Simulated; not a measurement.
## SiC (Moissanite 3C, F-43m): optical mode 2 T2, moving along [001] against strain, fitted and tested on a withheld row

System: SiC (Moissanite 3C, F-43m), 1 C and 1 Si in the cell. From the study “SiC (Moissanite 3C, F-43m) under uniaxial strain along [110]”.

Method: DFT PBE, scalar-relativistic, plane waves, PAW; PAW set soft_1. Settings shared by all rows: cutoff 420 eV. These are harmonic frequencies at zero temperature: anharmonic shifts, linewidths and thermal expansion are left out. Only the zone centre was solved, so an instability at another wavevector cannot show here.

Without the LO-TO term; optical modes are counted from below at rest and tracked from member to member by their patterns, and modes that stay within 0.3 cm⁻¹ of each other stand once; labels, where given, are those at rest; the edges not held and the atoms are relaxed in each cell.

Results; the value marked ? is withheld:

| strain (%) | optical mode 2 T2, moving along [001] (cm⁻¹) |
| --- | --- |
| -4 | 805.32 |
| -3 | 797.39 |
| -2 | 789.66 |
| -1 | 782.17 |
| 0 | 774.91 |
| 1 | 767.93 |
| 2 | ? |
| 3 | 754.82 |
| 4 | 748.66 |

**Question.** Fit the rows given and predict the optical mode 2 T2, moving along [001] at strain = 2 %.

**Law.** A mode that keeps its pattern shifts smoothly with strain, linearly at first; a cubic holds the slope and its change. In symbols, ω = c0 + c1 x + c2 x² + c3 x³, x in %, with optical mode 2 T2, moving along [001] in cm⁻¹.

**Fit.** Least squares on 8 rows gives c0 = 774.922, c1 = -7.1164, c2 = 0.12979 and c3 = 0.0021517.

| strain (%) | computed | fit | computed − fit |
| --- | --- | --- | --- |
| -4 | 805.32 | 805.327 | -0.007 |
| -3 | 797.39 | 797.381 | 0.009 |
| -2 | 789.66 | 789.657 | 0.003 |
| -1 | 782.17 | 782.166 | 0.004 |
| 0 | 774.91 | 774.922 | -0.012 |
| 1 | 767.93 | 767.938 | -0.008 |
| 3 | 754.82 | 754.799 | 0.021 |
| 4 | 748.66 | 748.671 | -0.011 |

At zero strain the mode shifts by -7.12 cm⁻¹, or -0.918 %, for each percent of strain.

**Prediction.** At strain = 2 % the law predicts 761.226 cm⁻¹. The computed value is 761.24 cm⁻¹, 0.014 above the prediction (under 0.1 % of it). The row lies between fitted rows, so this is an interpolation. The miss is 1.4 times the rms residual of the fit, 0.011.

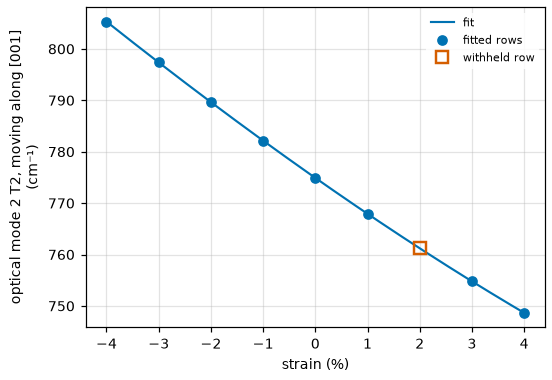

The rows, the fitted law and the withheld row.

Measured cost of this study's runs, whether or not they are used above (PBE, SiC, 2 atoms, cutoff 420 eV), all on 4 threads of Arm Neoverse V2, shared host:

| run | k-mesh | runs | wall time |
| --- | --- | --- | --- |
| cell relaxation | 10×10×10 | 1 | 1.9 s |
| cell relaxation | 12×12×12 | 9 | 0.94 to 10 s each |
| DFPT phonons | 12×12×12 | 9 | 6.9 to 8.6 s each |

[Hosts, paths, dates, database ids (printed as entryN), source tags and the programs' standing remarks are cut or masked in the printed files.]
